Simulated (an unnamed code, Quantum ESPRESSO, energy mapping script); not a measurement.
## Spin model of CrB2 from collinear orders

How strongly do the moments of CrB2 couple under PBE, QE, SSSP? The plan is to run several orders and fit a Heisenberg model.

Program: Quantum ESPRESSO 7.5. Level of theory: PBE; plane waves, collinear spin, no spin–orbit coupling. Results are calculated unless marked as measured.

## 1. Set-up

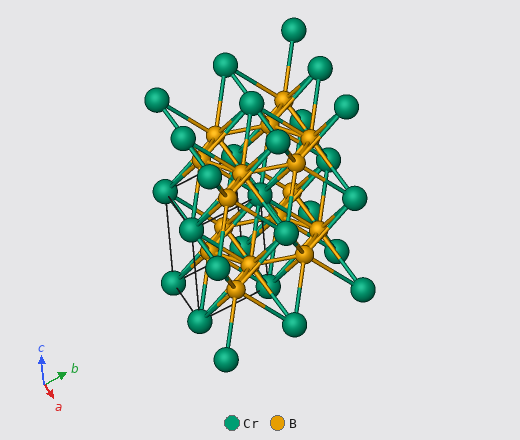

The starting structure, seen from a free direction (chromium teal, boron orange). 2×2×2 cells are drawn. Some periodic images of atoms are drawn too.

A plain semilocal functional is the cheapest rung. It tends to spread open shells too far. These runs use Quantum ESPRESSO.

## 2. Parallel start in cell A (6 atoms)

Each cell gets its own parallel run on the same mesh, so that most of the mesh error cancels in the differences.

The potential files are SSSP's for PBE; pw.x takes the functional from them.

pw.in

```
&control
  calculation = 'scf'
  prefix = 'pw'
  outdir = './tmp/'
  pseudo_dir = './pseudo/'
  verbosity = 'low'
/
&system
  ibrav = 0
  nat = 6
  ntyp = 2
  ecutwfc = 55
  ecutrho = 440
  nbnd = 34
  occupations = 'smearing'
  smearing = 'fd'
  degauss = 0.00734986
  nspin = 2
  starting_magnetization(1) = 0.1786
/
&electrons
  conv_thr = 1.5e-08
  electron_maxstep = 120
  mixing_beta = 0.3
  mixing_mode = 'plain'
/
ATOMIC_SPECIES
  Cr 51.9961 Cr.upf
  B 10.8100 B.upf
CELL_PARAMETERS angstrom
  2.97000000 0.00000000 0.00000000
  1.48500000 -2.57209545 -3.07000000
  1.48500000 2.57209545 -3.07000000
ATOMIC_POSITIONS crystal
  Cr 0.00000000 0.00000000 0.00000000
  Cr 0.50000000 0.50000000 0.50000000
  B 0.25000000 0.41666667 0.08333333
  B 0.75000000 0.91666667 0.58333333
  B 0.75000000 0.58333333 0.91666667
  B 0.25000000 0.08333333 0.41666667
K_POINTS automatic
  14 14 14 0 0 0
```

On the command line:

```console
$ OMP_NUM_THREADS=1 mpirun -n 4 pw.x -nk 4 -in pw.in > pw.out
```

The program printed:

```text
Program PWSCF v.7.5 starts
[...]
unit-cell volume          =     316.5254 (a.u.)^3
     number of atoms/cell      =            6
[...]
number of electrons       =        40.00
     number of Kohn-Sham states=           34
     kinetic-energy cutoff     =      55.0000  Ry
     charge density cutoff     =     440.0000  Ry
     scf convergence threshold =      1.5E-08
[...]
Exchange-correlation=  SLA  PW   PBX  PBC
[...]
atomic species   magnetization
[...]
8 Sym. Ops., with inversion, found
[...]
number of k points=   428  Fermi-Dirac smearing, width (Ry)=  0.0073
[...]
iteration #  1     ecut=    55.00 Ry     beta= 0.30
[...]
total energy              =    -374.48013760 Ry
     estimated scf accuracy    <       7.86708855 Ry
     total magnetization       =     1.34 Bohr mag/cell
     absolute magnetization    =     1.51 Bohr mag/cell
     iteration #  2     ecut=    55.00 Ry     beta= 0.30
[...]
total energy              =    -376.06755310 Ry
     estimated scf accuracy    <       3.97786904 Ry
     total magnetization       =     3.13 Bohr mag/cell
     absolute magnetization    =     3.77 Bohr mag/cell
     iteration #  3     ecut=    55.00 Ry     beta= 0.30
[...]
total energy              =    -376.69277788 Ry
     estimated scf accuracy    <       0.09106383 Ry
     total magnetization       =     3.06 Bohr mag/cell
     absolute magnetization    =     3.30 Bohr mag/cell
     iteration #  4     ecut=    55.00 Ry     beta= 0.30
[...]
total energy              =    -376.71432611 Ry
     estimated scf accuracy    <       0.00996427 Ry
     total magnetization       =     3.09 Bohr mag/cell
     absolute magnetization    =     3.41 Bohr mag/cell
     iteration #  5     ecut=    55.00 Ry     beta= 0.30
[...]
total energy              =    -376.71543960 Ry
     estimated scf accuracy    <       0.00280532 Ry
     total magnetization       =     2.99 Bohr mag/cell
     absolute magnetization    =     3.30 Bohr mag/cell
     iteration #  6     ecut=    55.00 Ry     beta= 0.30
[...]
total energy              =    -376.71552663 Ry
     estimated scf accuracy    <       0.01080848 Ry
     total magnetization       =     2.95 Bohr mag/cell
     absolute magnetization    =     3.26 Bohr mag/cell
     iteration #  7     ecut=    55.00 Ry     beta= 0.30
[...]
total energy              =    -376.71619674 Ry
     estimated scf accuracy    <       0.00039401 Ry
     total magnetization       =     2.90 Bohr mag/cell
     absolute magnetization    =     3.20 Bohr mag/cell
     iteration #  8     ecut=    55.00 Ry     beta= 0.30
[...]
total energy              =    -376.71625350 Ry
     estimated scf accuracy    <       0.00053039 Ry
     total magnetization       =     2.86 Bohr mag/cell
     absolute magnetization    =     3.15 Bohr mag/cell
     iteration #  9     ecut=    55.00 Ry     beta= 0.30
[...]
total energy              =    -376.71644046 Ry
     estimated scf accuracy    <       0.00010584 Ry
     total magnetization       =     2.77 Bohr mag/cell
     absolute magnetization    =     3.03 Bohr mag/cell
     iteration # 10     ecut=    55.00 Ry     beta= 0.30
[...]
total energy              =    -376.71641364 Ry
     estimated scf accuracy    <       0.00009666 Ry
     total magnetization       =     2.75 Bohr mag/cell
     absolute magnetization    =     3.00 Bohr mag/cell
     iteration # 11     ecut=    55.00 Ry     beta= 0.30
[...]
total energy              =    -376.71649199 Ry
     estimated scf accuracy    <       0.00001651 Ry
     total magnetization       =     2.66 Bohr mag/cell
     absolute magnetization    =     2.89 Bohr mag/cell
     iteration # 12     ecut=    55.00 Ry     beta= 0.30
[...]
total energy              =    -376.71655243 Ry
     estimated scf accuracy    <       0.00000365 Ry
     total magnetization       =     2.60 Bohr mag/cell
     absolute magnetization    =     2.81 Bohr mag/cell
     iteration # 13     ecut=    55.00 Ry     beta= 0.30
[...]
total energy              =    -376.71656188 Ry
     estimated scf accuracy    <       0.00000009 Ry
     total magnetization       =     2.57 Bohr mag/cell
     absolute magnetization    =     2.78 Bohr mag/cell
     iteration # 14     ecut=    55.00 Ry     beta= 0.30
[...]
total energy              =    -376.71656231 Ry
     estimated scf accuracy    <       0.00000003 Ry
     total magnetization       =     2.58 Bohr mag/cell
     absolute magnetization    =     2.78 Bohr mag/cell
     iteration # 15     ecut=    55.00 Ry     beta= 0.30
[...]
Magnetic moment per site  (integrated on atomic sphere of radius R)
     atom   1 (R=0.320)  charge= 11.8109  magn=  1.2278
     atom   2 (R=0.320)  charge= 11.8109  magn=  1.2278
     atom   3 (R=0.238)  charge=  1.3341  magn= -0.0147
     atom   4 (R=0.238)  charge=  1.3341  magn= -0.0147
     atom   5 (R=0.238)  charge=  1.3341  magn= -0.0147
     atom   6 (R=0.238)  charge=  1.3341  magn= -0.0147
     End of self-consistent calculation
     Number of k-points >= 100: set verbosity='high' to print the bands.
     the Fermi energy is    16.4695 ev
!    total energy              =    -376.71656248 Ry
     estimated scf accuracy    <          3.8E-09 Ry
     smearing contrib. (-TS)   =      -0.01014834 Ry
     internal energy E=F+TS    =    -376.70641413 Ry
     The total energy is F=E-TS. E is the sum of the following terms:
     one-electron contribution =    -138.61862139 Ry
     hartree contribution      =      91.86154112 Ry
     xc contribution           =     -57.21736592 Ry
     ewald contribution        =    -272.73196794 Ry
     total magnetization       =     2.58 Bohr mag/cell
     absolute magnetization    =     2.79 Bohr mag/cell
     convergence has been achieved in  15 iterations
=------------------------------------------------------------------------------=
   JOB DONE.
=------------------------------------------------------------------------------=
```

Elapsed: 5.2 min, on 4 MPI ranks of Arm Neoverse V2, shared host; peak memory 1.4 GiB; 21 min of CPU time.

Spin moment in the sphere by atom:

| atom | spin moment in the sphere (μB) |
| --- | --- |
| Cr1 | 1.23 |
| Cr2 | 1.23 |
| B3 | -0.01 |
| B4 | -0.01 |
| B5 | -0.01 |
| B6 | -0.01 |

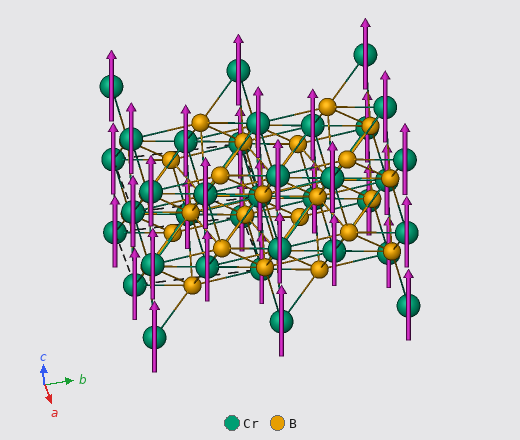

Spin moment in the sphere as arrows, the longest 1.23 μB. Up and down stand for the sign. Arrows give size and sign along the axis of quantisation, drawn up and down the page. 2×2×2 cells are drawn. Some periodic images of atoms are drawn too.

The run ends ferromagnetic.

## 3. Compensated +− start in cell A (6 atoms)

This order reverses 4 of the 6 neighbours at 2.97 Å and 2 of the 2 neighbours at 3.07 Å, counted for an average magnetic atom.

pw.in: that of step 2 with these lines changed.

```diff
@@ -10,6 +10,6 @@
   nat = 6
-  ntyp = 2
+  ntyp = 3
   ecutwfc = 55
   ecutrho = 440
-  nbnd = 34
+  nbnd = 31
   occupations = 'smearing'
@@ -19,2 +19,3 @@
   starting_magnetization(1) = 0.1786
+  starting_magnetization(2) = -0.1786
 /
@@ -27,3 +28,4 @@
 ATOMIC_SPECIES
-  Cr 51.9961 Cr.upf
+  Cr1 51.9961 Cr.upf
+  Cr2 51.9961 Cr.upf
   B 10.8100 B.upf
@@ -34,4 +36,4 @@
 ATOMIC_POSITIONS crystal
-  Cr 0.00000000 0.00000000 0.00000000
-  Cr 0.50000000 0.50000000 0.50000000
+  Cr1 0.00000000 0.00000000 0.00000000
+  Cr2 0.50000000 0.50000000 0.50000000
   B 0.25000000 0.41666667 0.08333333
```

The program printed:

```text
[banner, memory and clock lines left out]
Program PWSCF v.7.5 starts
[...]
unit-cell volume          =     316.5254 (a.u.)^3
     number of atoms/cell      =            6
[...]
number of electrons       =        40.00
     number of Kohn-Sham states=           31
     kinetic-energy cutoff     =      55.0000  Ry
     charge density cutoff     =     440.0000  Ry
     scf convergence threshold =      1.5E-08
[...]
Exchange-correlation=  SLA  PW   PBX  PBC
[...]
atomic species   magnetization
[...]
8 Sym. Ops., with inversion, found
[...]
number of k points=   428  Fermi-Dirac smearing, width (Ry)=  0.0073
[...]
iteration #  1     ecut=    55.00 Ry     beta= 0.30
[...]
total energy              =    -374.49756896 Ry
     estimated scf accuracy    <       7.82688994 Ry
     total magnetization       =     0.00 Bohr mag/cell
     absolute magnetization    =     1.62 Bohr mag/cell
     iteration #  2     ecut=    55.00 Ry     beta= 0.30
[...]
total energy              =    -376.08131217 Ry
     estimated scf accuracy    <       3.82316686 Ry
     total magnetization       =    -0.00 Bohr mag/cell
     absolute magnetization    =     3.50 Bohr mag/cell
     iteration #  3     ecut=    55.00 Ry     beta= 0.30
[...]
total energy              =    -376.69069561 Ry
     estimated scf accuracy    <       0.08209946 Ry
     total magnetization       =    -0.00 Bohr mag/cell
     absolute magnetization    =     3.37 Bohr mag/cell
[...]
total energy              =    -376.71541819 Ry
[...]
iteration # 14     ecut=    55.00 Ry     beta= 0.30
[...]
total energy              =    -376.71541841 Ry
     estimated scf accuracy    <       0.00000006 Ry
     total magnetization       =    -0.00 Bohr mag/cell
     absolute magnetization    =     3.10 Bohr mag/cell
     iteration # 15     ecut=    55.00 Ry     beta= 0.30
[...]
Magnetic moment per site  (integrated on atomic sphere of radius R)
     atom   1 (R=0.320)  charge= 11.8100  magn=  1.3292
     atom   2 (R=0.320)  charge= 11.8100  magn= -1.3292
     atom   3 (R=0.238)  charge=  1.3357  magn=  0.0000
     atom   4 (R=0.238)  charge=  1.3357  magn=  0.0000
     atom   5 (R=0.238)  charge=  1.3357  magn=  0.0000
     atom   6 (R=0.238)  charge=  1.3357  magn=  0.0000
     End of self-consistent calculation
     Number of k-points >= 100: set verbosity='high' to print the bands.
     the Fermi energy is    16.5972 ev
!    total energy              =    -376.71541851 Ry
     estimated scf accuracy    <          5.2E-09 Ry
     smearing contrib. (-TS)   =      -0.00882062 Ry
     internal energy E=F+TS    =    -376.70659790 Ry
     The total energy is F=E-TS. E is the sum of the following terms:
     one-electron contribution =    -138.59747819 Ry
     hartree contribution      =      91.85774132 Ry
     xc contribution           =     -57.23489309 Ry
     ewald contribution        =    -272.73196794 Ry
     total magnetization       =    -0.00 Bohr mag/cell
     absolute magnetization    =     3.10 Bohr mag/cell
     convergence has been achieved in  15 iterations
```

It took 4.9 min on 4 MPI ranks; peak memory 1.4 GiB; 20 min of CPU time.

Spin moment in the sphere by atom:

| atom | spin moment in the sphere (μB) |
| --- | --- |
| Cr1 | 1.33 |
| Cr2 | -1.33 |
| B3 | 0.00 |
| B4 | 0.00 |
| B5 | 0.00 |
| B6 | 0.00 |

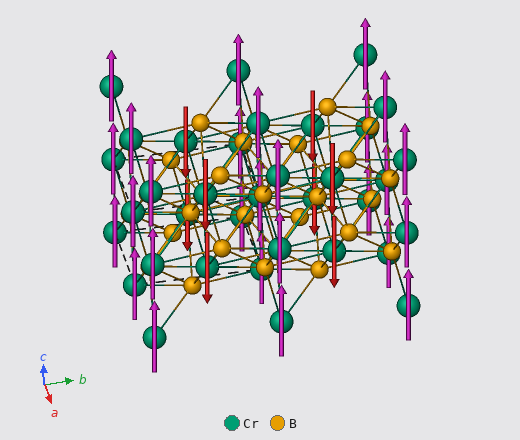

Spin moment in the sphere as arrows, the longest 1.33 μB. Up and down stand for the sign. Arrows give size and sign along the axis of quantisation, drawn up and down the page. The two directions have two colours. 2×2×2 cells are drawn. Some periodic images of atoms are drawn too.

The run ends antiferromagnetic, 3.27 meV a magnetic atom above the parallel order of its cell (energies taken at zero occupation width, not the printed F).

## 4. Run 3 (parallel; cell B, 6 atoms)

The parallel order again, as the reference for this cell.

This run holds the same structure in another cell (b 4.272 → 2.970 Å, c 4.272 → 6.140 Å, α 74.0 → 90.0°, β 69.7 → 90.0°, γ 69.7 → 120.0°).

pw.in

```
&control
  calculation = 'scf'
  prefix = 'pw'
  outdir = './tmp/'
  pseudo_dir = './pseudo/'
  verbosity = 'low'
/
&system
  ibrav = 0
  nat = 6
  ntyp = 2
  ecutwfc = 55
  ecutrho = 440
  nbnd = 34
  occupations = 'smearing'
  smearing = 'fd'
  degauss = 0.00734986
  nspin = 2
  starting_magnetization(1) = 0.1786
/
&electrons
  conv_thr = 1.5e-08
  electron_maxstep = 120
  mixing_beta = 0.3
  mixing_mode = 'plain'
/
ATOMIC_SPECIES
  Cr 51.9961 Cr.upf
  B 10.8100 B.upf
CELL_PARAMETERS angstrom
  2.97000000 0.00000000 0.00000000
  -1.48500000 2.57209545 0.00000000
  0.00000000 0.00000000 6.14000000
ATOMIC_POSITIONS crystal
  Cr 0.00000000 0.00000000 0.00000000
  Cr 0.00000000 0.00000000 0.50000000
  B 0.33333333 0.66666667 0.25000000
  B 0.33333333 0.66666667 0.75000000
  B 0.66666667 0.33333333 0.25000000
  B 0.66666667 0.33333333 0.75000000
K_POINTS automatic
  14 14 6 0 0 0
```

The program printed:

```text
[banner, memory and clock lines left out]
Program PWSCF v.7.5 starts
[...]
unit-cell volume          =     316.5254 (a.u.)^3
     number of atoms/cell      =            6
[...]
number of electrons       =        40.00
     number of Kohn-Sham states=           34
     kinetic-energy cutoff     =      55.0000  Ry
     charge density cutoff     =     440.0000  Ry
[...]
internal energy E=F+TS    =    -376.70643066 Ry
     The total energy is F=E-TS. E is the sum of the following terms:
     one-electron contribution =    -138.61749510 Ry
     hartree contribution      =      91.85969850 Ry
     xc contribution           =     -57.21666612 Ry
     ewald contribution        =    -272.73196794 Ry
     total magnetization       =     2.57 Bohr mag/cell
     absolute magnetization    =     2.78 Bohr mag/cell
     convergence has been achieved in  17 iterations
[key lines of the parts left out:]
!    total energy              =    -376.71656244 Ry
the Fermi energy is    16.4686 ev
```

Run time: 88 s. Hardware: 4 MPI ranks; peak memory 0.68 GiB; 5.8 min of CPU time.

The run ends ferromagnetic. For each magnetic atom its energy differs from the parallel run of the first cell by -0.06 meV, an error that one common reference would have brought in.

## 5. Compensated +− start in cell B (6 atoms)

This order reverses 0 of the 6 neighbours at 2.97 Å and 2 of the 2 neighbours at 3.07 Å, counted for an average magnetic atom.

pw.in: that of step 4 with these lines changed.

```diff
@@ -10,6 +10,6 @@
   nat = 6
-  ntyp = 2
+  ntyp = 3
   ecutwfc = 55
   ecutrho = 440
-  nbnd = 34
+  nbnd = 31
   occupations = 'smearing'
@@ -19,2 +19,3 @@
   starting_magnetization(1) = 0.1786
+  starting_magnetization(2) = -0.1786
 /
@@ -27,3 +28,4 @@
 ATOMIC_SPECIES
-  Cr 51.9961 Cr.upf
+  Cr1 51.9961 Cr.upf
+  Cr2 51.9961 Cr.upf
   B 10.8100 B.upf
@@ -34,4 +36,4 @@
 ATOMIC_POSITIONS crystal
-  Cr 0.00000000 0.00000000 0.00000000
-  Cr 0.00000000 0.00000000 0.50000000
+  Cr1 0.00000000 0.00000000 0.00000000
+  Cr2 0.00000000 0.00000000 0.50000000
   B 0.33333333 0.66666667 0.25000000
```

The program printed:

```text
[banner, memory and clock lines left out]
Program PWSCF v.7.5 starts
[...]
unit-cell volume          =     316.5254 (a.u.)^3
     number of atoms/cell      =            6
[...]
number of electrons       =        40.00
     number of Kohn-Sham states=           31
     kinetic-energy cutoff     =      55.0000  Ry
     charge density cutoff     =     440.0000  Ry
[...]
internal energy E=F+TS    =    -376.70248805 Ry
     The total energy is F=E-TS. E is the sum of the following terms:
     one-electron contribution =    -138.59646468 Ry
     hartree contribution      =      91.86657826 Ry
     xc contribution           =     -57.24063370 Ry
     ewald contribution        =    -272.73196794 Ry
     total magnetization       =    -0.00 Bohr mag/cell
     absolute magnetization    =     3.25 Bohr mag/cell
     convergence has been achieved in  15 iterations
[key lines of the parts left out:]
!    total energy              =    -376.71445882 Ry
the Fermi energy is    16.4566 ev
```

Elapsed: 73 s, on 4 MPI ranks; peak memory 0.57 GiB; 4.9 min of CPU time.

The run ends antiferromagnetic, 20.57 meV a magnetic atom above the parallel order of its cell (energies taken at zero occupation width, not the printed F).

(Continued in part 2 of 2.)

[Logs and program files are shortened in this print: banners, set-up blocks, solver, clock and traceback lines can be left out without a mark of their own.]

[Logs are printed without paths, hosts, clocks, repeated set-up lines and the standing remarks that a program may print on its own settings, such as how far it seeks lower states.]

[Hosts, paths, dates, database ids (printed as entryN), source tags and the programs' standing remarks are cut or masked in the printed files.]

[Where a cell is said to come from a database of computed structures, the database is the Materials Project.]
